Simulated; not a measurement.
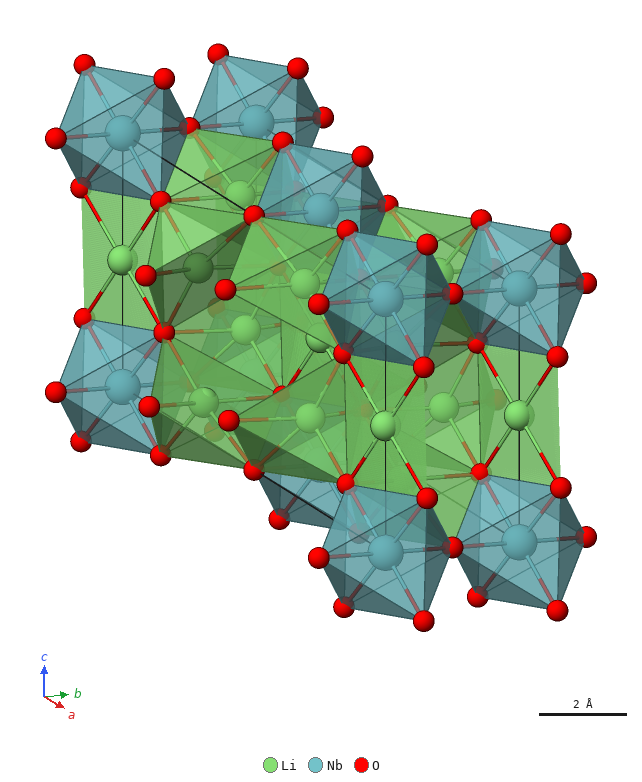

The structure as given in the input (polyhedral view of the cell 2 times as large as that of the calculation, set on its symmetry axes, seen at an oblique angle; polyhedra are completed across the faces of the cell).

## Single-point calculation, with input and output: Li5NbO5

The run: single-point calculation of Li5NbO5 (C2/m, 11 atoms in the cell). Method and program: DFT LDA, scalar-relativistic, plane waves, PAW; levels and slopes on a dense k mesh at the converged density, no spin polarisation.

The structure derives from a Materials Project entry. Figures and captions count atoms from 1; the log counts them from 0 in places.

**Input file**
```yaml
crystal:
  lattice:
    - [4.931765, -2.032607, 0.0]
    - [4.931765, 2.032607, 0.0]
    - [-1.905607, 0.0, 5.567991]
  atoms:
    - { symbol: Li, position: [0.712955, 0.712955, 0.343671] }
    - { symbol: Li, position: [0.692283, 0.692283, 0.859753] }
    - { symbol: Li, position: [0.0, 0.0, 0.5] }
    - { symbol: Li, position: [0.307717, 0.307717, 0.140247] }
    - { symbol: Li, position: [0.287045, 0.287045, 0.656329] }
    - { symbol: Nb, position: [0.0, 0.0, 0.0] }
    - { symbol: O, position: [0.854961, 0.854961, 0.174689] }
    - { symbol: O, position: [0.842078, 0.842078, 0.682507] }
    - { symbol: O, position: [0.5, 0.5, 0.0] }
    - { symbol: O, position: [0.157922, 0.157922, 0.317493] }
    - { symbol: O, position: [0.145039, 0.145039, 0.825311] }
basis:
  ecutwfc: 420
kpoints:
  mp_grid: { grid: [10, 10, 8] }
hamiltonian:
  xc: lda
scf:
  occupations: { method: gaussian, width: 0.05 }
output:
  forces: true
  eigenvalues: true
  eigenstates:
    nscf_kmesh: { grid: [14, 14, 10] }
    top_band: c6
    de_dk: true
    localisation: true
  stress: true
checkpoint:
  write: ck
  compress: false
  write_wavefunctions: false
  write_every: 100000
```

Launched with:
```bash
dft run input.yaml --threads 4 --pin off --max-ram 9216MiB --backend cpu --events-out ev --progress --plain --runs-dir out
```

**Output**
```
Engine: dft, x86_64-unknown-linux-gnu
Pseudopotentials: kind: paw
Pseudopotential: Li, paw, valence charge 3, recommended cutoff 420 eV (normal), Li.paw
Pseudopotential: Nb, paw, valence charge 13, recommended cutoff 420 eV (normal), Nb.paw
Pseudopotential: O, paw, valence charge 6, recommended cutoff 420 eV (normal), O.paw
Functional definition: SPW92
  exchange = slater_x
  correlation = pw_c
Crystal: 11 atoms, lattice volume = 111.631 Å³
Basis set: ecut = 420 eV, 2153 PW (Γ)
Bands: 40, of which v1, the nominal top of the filled ones, is band 29 counted from 1 (28 counted from 0)
Symmetry: 4 space group operations
Space group: C2/m (ITA 12), of the structure as read, at distance tolerance 4.8e-5 Å
k-points: 227 of 800
Non-local potential: Li, projectors of the file, l = 0: 3, l = 1: 2, l = 2: 1
Non-local potential: Nb, projectors of the file, l = 0: 3, l = 1: 2, l = 2: 2, l = 3: 1
Non-local potential: O, projectors of the file, l = 0: 2, l = 1: 2, l = 2: 1
PAW form: soft (Blöchl's): semilocal exchange-correlation on the pseudo side does not see the compensation charge
PAW frozen core: Nb, regenerated for the run's functional, and the local potential with it (the file was generated under x = pbe(κ = 0.804, μ = 0.2195149727645171), c = pbe(β = 0.06672455060314922))
PAW frozen core: O, regenerated for the run's functional, and the local potential with it (the file was generated under x = pbe(κ = 0.804, μ = 0.2195149727645171), c = pbe(β = 0.06672455060314922))
PAW one-centre angular grid: Li, 110 points (default); XC on 64 Gauss nodes
PAW one-centre angular grid: Nb, 590 points (default); XC on 64 Gauss nodes
PAW one-centre angular grid: O, 110 points (default); XC on 64 Gauss nodes
Initial density: superposition of atomic densities (neutral atoms: chi_scale 0, normalization atom), corrected by the library's trained network
Initial wavefunctions: pseudopotential atomic-orbital guess
Functional: x = slater, c = lda
SCF iter   1: F=—  HF=-8240.377385 eV  |F-HF|=—  |Δ(HF+E_count)|=         —  Δρ=1.52e-2  dr2=2.34e-1  ethr=1.77e-3  ⟨swp⟩=6.1  Hψ=39248  notcnv=0  defer=101
preconditioner: auto → Resta (q_TF=auto, 2.446 Å⁻¹)  ε∞=4.2  [insulator: Δε(μ)=2.746 eV  Ē_g=12.487 eV  σ=0.050 eV  W_gap=1.00  n_scr=24 (ndim 8)  ℏωp=22.2 eV  f_vac=0.089  D(μ)=0.00/eV (n_scr^D=0)  ε∞_Penn≈4.2]
SCF iter   2: F=—  HF=-8240.311267 eV  |F-HF|=—  |Δ(HF+E_count)|=   6.61e-2  Δρ=6.01e-3  dr2=3.04e-2  ethr=4.03e-4  ⟨swp⟩=2.3  Hψ=15502  notcnv=0  defer=1511
SCF iter   3: F=—  HF=-8240.302060 eV  |F-HF|=—  |Δ(HF+E_count)|=   9.21e-3  Δρ=2.24e-3  dr2=3.80e-3  ethr=5.25e-5  ⟨swp⟩=2.1  Hψ=12573  notcnv=0  defer=1511
SCF iter   4: F=—  HF=-8240.300336 eV  |F-HF|=—  |Δ(HF+E_count)|=   1.72e-3  Δρ=8.57e-4  dr2=6.03e-4  ethr=6.55e-6  ⟨swp⟩=2.3  Hψ=12530  notcnv=0  defer=1511
SCF iter   5: F=—  HF=-8240.300152 eV  |F-HF|=—  |Δ(HF+E_count)|=   1.84e-4  Δρ=2.81e-4  dr2=7.27e-5  ethr=1.04e-6  ⟨swp⟩=2.0  Hψ=13743  notcnv=0  defer=1511
SCF iter   6: F=—  HF=-8240.300143 eV  |F-HF|=—  |Δ(HF+E_count)|=   9.30e-6  Δρ=3.90e-5  dr2=1.38e-6  ethr=1.25e-7  ⟨swp⟩=2.0  Hψ=10666  notcnv=0  defer=1511
SCF iter   7: F=—  HF=-8240.300143 eV  |F-HF|=—  |Δ(HF+E_count)|=   7.89e-7  Δρ=1.70e-5  dr2=2.80e-7  ethr=2.37e-9  ⟨swp⟩=2.0  Hψ=11373  notcnv=0  defer=1511
SCF iter   8: F=—  HF=-8240.300143 eV  |F-HF|=—  |Δ(HF+E_count)|=   1.31e-8  Δρ=8.55e-6  dr2=7.28e-8  ethr=4.83e-10  ⟨swp⟩=2.0  Hψ=12106  notcnv=0  defer=1511
SCF iter   9: F=—  HF=-8240.300143 eV  |F-HF|=—  |Δ(HF+E_count)|=   8.81e-9  Δρ=1.94e-6  dr2=4.34e-9  ethr=1.26e-10  ⟨swp⟩=2.0  Hψ=10695  notcnv=0  defer=1511
SCF iter  10: F=—  HF=-8240.300143 eV  |F-HF|=—  |Δ(HF+E_count)|=  1.24e-10  Δρ=4.52e-7  dr2=3.11e-10  ethr=7.48e-12  ⟨swp⟩=2.0  Hψ=10361  notcnv=0  defer=1511
SCF iter  11: F=—  HF=-8240.300143 eV  |F-HF|=—  |Δ(HF+E_count)|=  8.55e-11  Δρ=3.89e-7  dr2=1.61e-10  ethr=1.00e-12  ⟨swp⟩=2.0  Hψ=10565  notcnv=0  defer=1511
SCF iter  12: F=-8240.300143 eV  HF=-8240.300143 eV  |F-HF|=1.82e-12  |Δ(HF+E_count)|=  2.91e-11  Δρ=7.21e-8  dr2=4.84e-12  ethr=1.00e-12  ⟨swp⟩=10.2  Hψ=49410  notcnv=0
SCF 1 converged in 12 iterations: F = -8240.300143 eV  dr2 = 4.84e-12
  greatest PAW one-centre occupation: 1.000 electrons in one spin orbital (limit 2), on the Li atom at site 4 (counted from 0), in its partial waves of l = 0
```

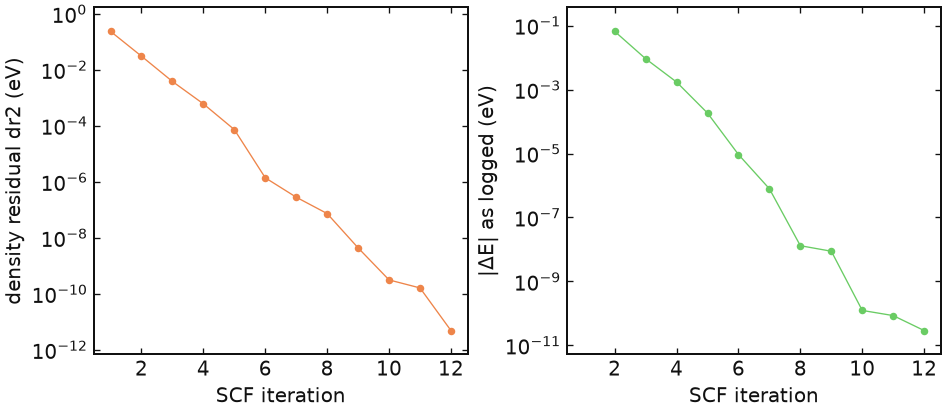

Convergence of the self-consistent field: density residual dr2 and size of the energy change against the SCF iteration. The residual falls at every step.

```
NSCF: frozen V_eff on 534 k-points
SCF converged after 12 iterations
Free energy (F): -8240.300143 eV
Harris-Foulkes:  -8240.300143 eV  (|F-HF|=1.82e-12)
Internal energy: -8240.300143 eV  (E = F + TS)
E sigma→0 (E₀):  -8240.300143 eV
Fermi energy:    5.847268 eV
--- Per-component energies (eV) ---
  E_band       = -671.639561
  E_kinetic    = 1375.277030
  E_local      = -3885.572222  (includes V_loc(G=0)·N_el)
  E_nonlocal   = 202.365441
  E_hartree    = 1368.582061
  E_xc         = -592.846808
  E_vxc        = -751.666423  (∫ρ·V_xc dr)
  E_paw        = -3790.836106  (= ΣΔE_a)
  E_vpaw       = -349.220070  (= ΣTr[D̂ρ^β])
  E_aug_tail   = 0.012552  (compensation charges beyond the density's cutoff)
  E_ewald      = -2918.192394
  E_core_change = 0.910302  (= ΣΔE_core)
  E_smearing   = -0.000000  (= −TS)
  E_closure    = 0.000000  (closes the sum)
  Σ components = -8240.300143   (vs F -8240.300143, Δ=0.00e0)
--- Forces (eV/Å), atoms counted from 1 ---
  atom   1  Li     0.11307116     0.00000000    -0.00183564
  atom   2  Li     0.05564480     0.00000000     0.13282082
  atom   3  Li    -0.00000000     0.00000000    -0.00000000
  atom   4  Li    -0.05564480    -0.00000000    -0.13282082
  atom   5  Li    -0.11307116    -0.00000000     0.00183564
  atom   6  Nb    -0.00000000     0.00000000     0.00000000
  atom   7  O      0.51411200    -0.00000000    -0.37257708
  atom   8  O      0.28952317     0.00000000     0.63533387
  atom   9  O     -0.00000000     0.00000000     0.00000000
  atom  10  O     -0.28952317    -0.00000000    -0.63533387
  atom  11  O     -0.51411200     0.00000000     0.37257708
  max |Σ_I F_I| component: 5.55e-17 eV/Å
--- Stress (GPa, compression-positive) ---
      -11.064798      -0.000000      -0.036241
       -0.000000     -10.382076      -0.000000
       -0.036241      -0.000000     -11.301067
  P = ⅓ Tr σ = -10.9160 GPa (-109.160 kbar)
--- Band table (eV; the first three rows and the last of 227) ---
  k-point 0: bands = ["-49.9879", "-37.8615", "-37.5931", "-37.5524", "-37.2571", "-37.2256", "-26.1912", "-26.1908", "-26.1572", "-12.2483", "-11.5659", "-11.1509", "-10.7716", "-10.5197", "0.5706", "1.1020", "1.3361", "1.3877", "1.4909", "2.2547", "2.3234", "2.3928", "2.7116", "3.2162", "3.2776", "3.8328", "4.0462", "4.2006", "4.2506", "7.3210", "7.6261", "8.4132", "8.8093", "10.4277", "12.3862", "12.6712", "13.5915", "13.8826", "13.9844", "15.1712"]
  k-point 1: bands = ["-49.9879", "-37.8615", "-37.5930", "-37.5525", "-37.2573", "-37.2254", "-26.1912", "-26.1907", "-26.1571", "-12.2474", "-11.5557", "-11.1550", "-10.7692", "-10.5344", "0.6023", "1.1310", "1.3294", "1.4107", "1.5389", "2.2475", "2.3325", "2.3821", "2.7476", "3.1821", "3.2788", "3.8022", "3.9901", "4.0826", "4.1943", "7.3788", "7.6315", "8.4487", "8.9039", "10.4398", "12.2798", "12.7863", "13.2369", "14.0159", "14.2555", "15.1482"]
  k-point 2: bands = ["-49.9879", "-37.8615", "-37.5929", "-37.5526", "-37.2578", "-37.2251", "-26.1912", "-26.1906", "-26.1569", "-12.2452", "-11.5321", "-11.1541", "-10.7839", "-10.5590", "0.6339", "1.2813", "1.3498", "1.4682", "1.6216", "2.2341", "2.3527", "2.3672", "2.8541", "3.0593", "3.2796", "3.6818", "3.7577", "3.8372", "4.1543", "7.4901", "7.6674", "8.5075", "9.1705", "10.4658", "12.0312", "12.8095", "13.0965", "14.0973", "14.6393", "15.1358"]
  k-point 226: bands = ["-49.9879", "-37.8613", "-37.5928", "-37.5528", "-37.2588", "-37.2246", "-26.1914", "-26.1906", "-26.1566", "-12.2092", "-11.3782", "-11.2793", "-10.9039", "-10.5120", "0.6290", "1.3651", "1.5905", "1.6987", "1.7006", "1.7710", "2.2837", "2.5721", "2.6069", "3.1179", "3.1874", "3.6855", "3.7333", "3.7904", "4.0669", "7.3396", "7.5303", "8.5352", "10.2062", "10.3484", "11.1280", "12.5836", "13.8257", "14.3399", "14.4546", "15.4983"]
--- Fermi surface from the table of eigenstates not read: on its mesh, or on one of the eight of every second point, the electrons fill whole bands (an insulator's do; a metal wants a denser output.eigenstates.nscf_kmesh) ---
```

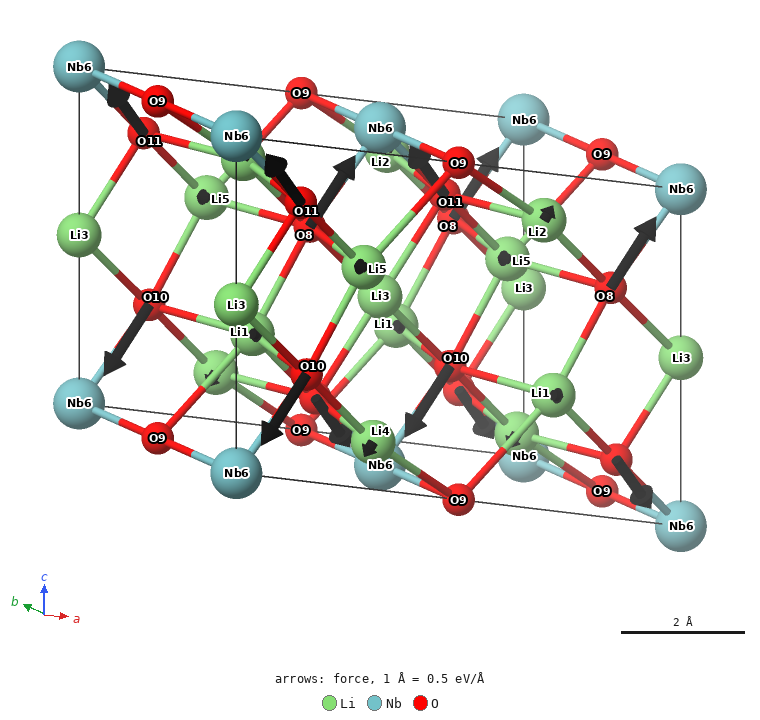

Forces on the atoms as black arrows (ball-and-stick view of the cell 2 times as large as that of the calculation, set on its symmetry axes, seen at an oblique angle; atoms are numbered from 1 in the order of the input). The largest act on O8, O10 (0.70 eV/Å); O7, O11 (0.63 eV/Å). The geometry is not a stationary point of this energy.

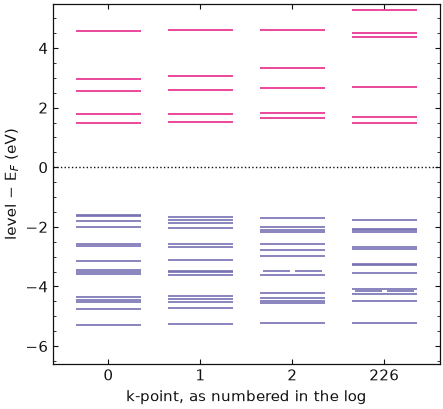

Kohn–Sham levels near the Fermi level (dotted) at the few k-points that the log prints; levels within 0.02 eV of each other stand side by side. Among these points the highest filled and lowest empty levels are 3.07 eV apart; the gap on the full mesh, 2.95 eV, has an edge at a point that isn't printed.

**Key numbers**

- outcome: converged
- space group (tolerance 0.01 Å): C2/m (12)
- electrons treated: 58
- free energy: −8240.3001 eV
- Fermi energy: 5.847 eV
- gap on the k-point mesh: 2.95 eV
- pressure: −10.92 GPa
- largest force (length of the vector): 0.698 eV/Å
- hardware: 4 threads of AMD EPYC (Zen 3), 32 GiB of memory available, shared host
- wall time: 31 s (CPU time 2 min)
- peak memory: 1.2 GiB

The cell is under a tension of 10.9 GPa at this level, so it is not at its equilibrium volume.
